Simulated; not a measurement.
# How AlP absorbs and reflects light, part 2 of 2

What colour and refractive index does AlP have at this level of theory? The cell comes from an older database entry, whose edges can differ from later determinations, mostly by under a per cent.

DFT, PBE, plane-wave PAW, default files, scalar-relativistic, independent-particle optical response without local fields.

So far. Step 2 (Ground state and bands): There is a gap, 1.57 eV on the path, so no carriers' term is needed. The cell is left with a pressure of 2.8 GPa, as it stands unrelaxed at this level.

The database entry behind the starting cell differs from later determinations by our own check (0.1 to 0.3 % short, probably kX units), so it need not match the best structure at ambient conditions.

## (3) Spectrum (continued)

Optical constants at common wavelengths, from n + ik = √ε:

```csv
wavelength (nm),n,k,R (%),1/α
1064,3.03,0.000,25.4,over 1 mm
800,3.10,0.000,26.2,over 1 mm
532,3.34,0.000,29.0,over 1 mm
450,3.57,0.000,31.6,over 1 mm
405,3.83,0.001,34.4,51 µm
308,5.29,1.677,50.1,15 nm
248,2.37,3.481,59.6,5.7 nm
```

Rows near the edge hang on the gap, which this functional as a rule makes too small, and phonon-assisted absorption is left out.

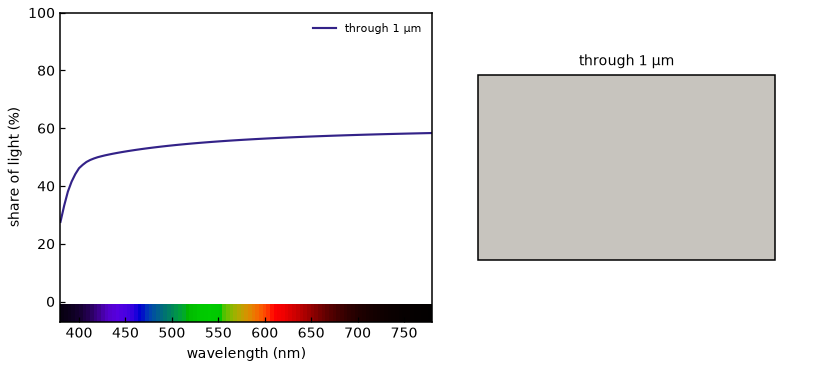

Light through 1 µm across the visible range, with the colour that it makes of daylight (sRGB).

Through 1 µm of it, D65 light comes out colourless, dimmed by reflection (x = 0.320, y = 0.337; 55 % transmitted).

The f-sum over the summed bands holds 7.1 of the cell's 8 electrons outside the frozen cores. Up to 26 eV the strength has a mean oscillator energy of 5.6 eV, close to the main peak.

## (4) Static response with local fields

Perturbation theory gives the static response with local fields and the functional's kernel, and it needs no empty bands.

This step: DFT, PBE, plane-wave PAW, default files, scalar-relativistic, static field response by perturbation theory with local fields.

Contents of input.yaml:

```yaml
crystal:
  lattice:
    - [0.0, 2.7255, 2.7255]
    - [2.7255, 0.0, 2.7255]
    - [2.7255, 2.7255, 0.0]
  atoms:
    - { symbol: P, position: [0.75, 0.75, 0.75] }
    - { symbol: Al, position: [0.0, 0.0, 0.0] }
kpoints:
  mp_grid: { grid: [7, 7, 7] }
scf:
  occupations: { method: fixed }
hamiltonian:
  xc: pbe
  pseudopotentials: { kind: paw }
dielectric: {}
```

Started as:

```bash
> dft run input.yaml --threads 2 --pin off --max-ram 5120MiB --backend cpu --events-out ev --progress --plain --runs-dir out
```

Numbers of over 12 decimals in the logs are rounded to 6 here.

The log of the run:

```text
[...]
Crystal: 2 atoms, lattice volume = 40.492 Å³
Basis set: ecut = 420 eV, 749 PW (Γ), exchange–correlation on 54×54×54 points (8 copies of the dense FFT grid, shifted against one another)
Bands: 8, of which v1, the nominal top of the filled ones, is band 4 counted from 1 (3 counted from 0)
Symmetry: 24 space group operations
k-points: 64 of 343 (irreducible under 4 space group operations, time reversal used)
[...]
SCF iter   1: F=—  HF=-1294.430880 eV  |F-HF|=—  |Δ(HF+E_count)|=         —  Δρ=1.16e-3  dr2=8.80e-4  ethr=1.77e-3  ⟨swp⟩=5.2  Hψ=3750  notcnv=0  defer=118
[...]
SCF iter   7: F=-1294.430775 eV  HF=-1294.430775 eV  |F-HF|=3.41e-12  |Δ(HF+E_count)|=  7.62e-11  Δρ=1.16e-7  dr2=6.96e-12  ethr=1.25e-12  ⟨swp⟩=4.7  Hψ=3500  notcnv=0
SCF 1 converged in 7 iterations: F = -1294.430775 eV  dr2 = 6.96e-12
[...]
DFPT response loops at Γ: preconditioner auto → none (the input reference at scf.mixing.eps_inf says where Resta's filter doesn't serve); β = 0.50; Broyden in place of MSR1
── the response to a field inside a basis, on 8×8×8 k-points: an SCF that follows is theirs, and a resumed run solves both again ──
Bands: 5, of which v1, the nominal top of the filled ones, is band 4 counted from 1 (3 counted from 0)
k-points: 60 of 512 (irreducible under 6 space group operations, time reversal used)
[...]
Eigensolver: Dense (60 Hₖ)
SCF iter   1: F=—  HF=-1294.433293 eV  |F-HF|=—  |Δ(HF+E_count)|=         —  Δρ=1.01e-4  dr2=6.58e-6  ethr=1.00e-1
[...]
SCF iter   3: F=-1294.433292 eV  HF=-1294.433292 eV  |F-HF|=5.00e-8  |Δ(HF+E_count)|=   1.60e-7  Δρ=1.58e-5  dr2=5.98e-8  ethr=4.22e-9
SCF 1 converged in 3 iterations: F = -1294.433292 eV  dr2 = 5.98e-8
[...]
SCF converged after 7 iterations
Free energy (F): -1294.430775 eV
[...]
Internal energy: -1294.430775 eV  (E = F + TS)
E sigma→0 (E₀):  -1294.430775 eV
Fermi energy:    5.093891 eV
[...]
--- Band table (eV; the first three rows and the last of 64) ---
[...]
--- Dielectric response (ions clamped): 3 representative field directions + reference, inside a basis on a mesh of 512 k-points (Σ response iterations 12) ---
  ε∞ (high-frequency dielectric tensor):
        8.073126     0.000000    -0.000000
        0.000000     8.073126     0.000000
       -0.000000     0.000000     8.073126
  Born effective charges Z* (e; rows j = field, columns β = displacement):
    site 0:
        -2.22675   -0.00000   -0.00000
        -0.00000   -2.22675   -0.00000
        -0.00000   -0.00000   -2.22675
    site 1:
         2.22675    0.00000    0.00000
         0.00000    2.22675    0.00000
         0.00000    0.00000    2.22675
  Z* charge neutrality: 3.833e-4 e pre-enforcement
  solved inside a basis spanned on kpoints, on 8×8×8 k-points, its susceptibility summed on 12×12×12: ε∞ is read to err by 2.2e-2, Z* by 7.5e-3 e (field_mesh: kpoints solves on kpoints); Z* is corrected for what the basis lacks
```

It took 11 s on 2 threads of Arm Neoverse V1, shared host; peak memory 0.36 GiB.

This step gave:

| Quantity | Value |
| --- | --- |
| electronic dielectric constant ε∞, mean over x, y and z (by symmetry where fewer were run) | 8.073 |

ε∞ with local fields:

```
8.07 0.00 0.00
0.00 8.07 0.00
0.00 0.00 8.07
```

Diagonal elements. Born, by row:

```csv
atom,Z*xx (e),Z*yy (e),Z*zz (e)
P1,-2.227,-2.227,-2.227
Al2,2.227,2.227,2.227
```

Mean Born charges are P -2.23 and Al +2.23, against formal valences of -3 and +3. They fall short of the ionic values, as in covalent bonds.

## (5) Summary of results

| Quantity | Value |
| --- | --- |
| gap on the path | 1.57 eV |
| least direct gap on the path | 3.35 eV |
| electronic dielectric constant ε∞, mean over x, y and z (by symmetry where fewer were run) (independent particles) | 8.71 |
| absorption onset, first axis (α over 10⁴ cm⁻¹, or the direct gap if that lies higher) | 3.35 eV |
| main peak of Im epsilon, first axis | 4.52 eV |
| centre of weight of the strongest loss peak in the window, first axis | 17.0 eV |
| photocurrent from vertical transitions in a film 500 nm thick on a perfect mirror (two passes), AM1.5G, no front reflection, all carriers collected | 0.674 mA/cm² |
| electronic dielectric constant ε∞, mean over x, y and z (by symmetry where fewer were run) (static response with local fields) | 8.07 |

In words: At this level (PBE, independent particles) AlP has ε∞ = 8.71 (8.07 with local fields) and n = 2.99 at 1550 nm; absorption sets in near 3.3 eV, and Im ε peaks at 4.5 eV. The gap is indirect (1.57 eV), so absorption without phonons can begin only at the direct gap of 3.35 eV. Absorption passes 10⁴ cm⁻¹ from the direct gap on, 3.35 eV, in the ultraviolet, so the visible is passed, but for phonon-assisted absorption over the indirect gap, which is left out. The strongest loss structure up to 26 eV has its centre of weight at 17.0 eV; a free-electron gas of the 7.1 electrons in the f-sum would put its plasmon at 15.5 eV. Distinct maxima of Im ε, read by a parabola through the highest points, lie at 4.52 eV (36) and 5.55 eV (16). The f-sum over the summed bands holds 7.1 of the cell's 8 electrons outside the frozen cores. Up to 26 eV the strength has a mean oscillator energy of 5.6 eV, close to the main peak. Through 1 µm of it, D65 light comes out colourless, dimmed by reflection (x = 0.320, y = 0.337; 55 % transmitted). With local fields and the functional's kernel the static response is 8.07 against 8.71 for independent particles (-7 %). In the base spectrum excitons and phonon-assisted transitions are missing, and so are local fields; PBE gaps are as a rule too small, which pulls the onset down and ε∞ up. In the base run ε includes the program's bounded estimate of what the bands above those summed add.

[Logs are printed without paths, hosts, clocks, repeated set-up lines and the standing remarks that a program may print on its own settings, such as how far it seeks lower states.]

[Hosts, paths, dates, database ids (printed as entryN), source tags and the programs' standing remarks are cut or masked in the printed files.]
